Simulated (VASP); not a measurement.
# The crystal structure of Hg₄Pt

Hg₄Pt, cubic, space group Im3̄m (No. 229), with a = 6.240 Å. The picture shows the structure after relaxing cell and atoms with PBEsol in VASP.

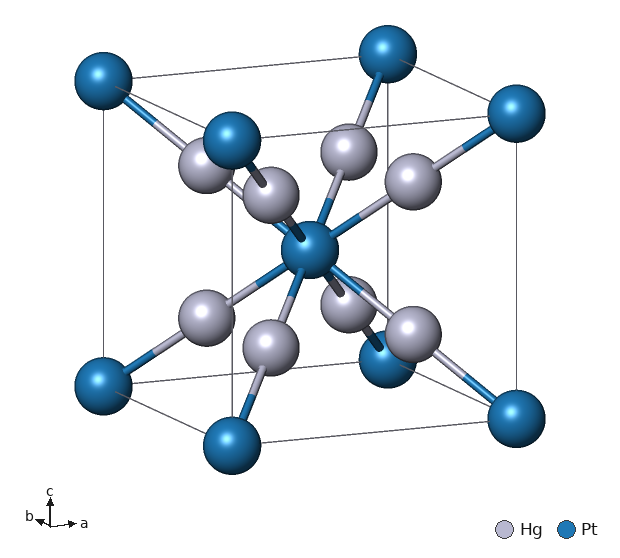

Thin lines mark the conventional cell.

Each Hg has two Pt neighbours, 2.70 Å away, in a straight line. Around each Pt lie eight Hg, at the corners of a regular cube, 2.70 Å away.

With 2 formula units in a cell of 242.9 Å³ the density is 13.64 g/cm³. The relaxed cell's volume is 1.9 % larger than the measured one.

Cost of the run (VASP, cell relaxation, PBEsol, Hg4Pt, 5 atoms, k-mesh 6×6×6, cutoff 520 eV): 38 s of wall time on 2 MPI ranks of AMD EPYC 9R45 (Zen 5), shared host.
